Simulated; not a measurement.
# How TiC expands on heating

TiC, cubic, space group Fm3̄m (No. 225), with a = 4.333 Å. Computed with PBE phonons from the program in the quasi-harmonic approximation.

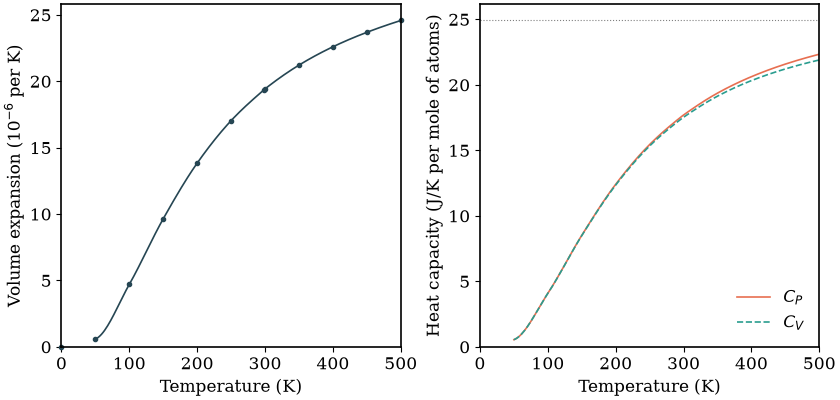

At 300 K the volume grows by 19.4 × 10⁻⁶ per kelvin, which is 6.5 × 10⁻⁶ for a length. At 500 K the heat capacity at constant pressure exceeds that at constant volume by 0.4 J/K per mole of atoms. These are quasi-harmonic values: phonons at several volumes, no other anharmonic effects.

Cost of the run (DFPT phonons and thermal expansion, PBE, TiC, 2 atoms, k-mesh 16×16×16, cutoff 487.2 eV, q-mesh 4×4×4): 14 min of wall time on 8 threads of Intel Xeon at 2.70GHz, shared host.
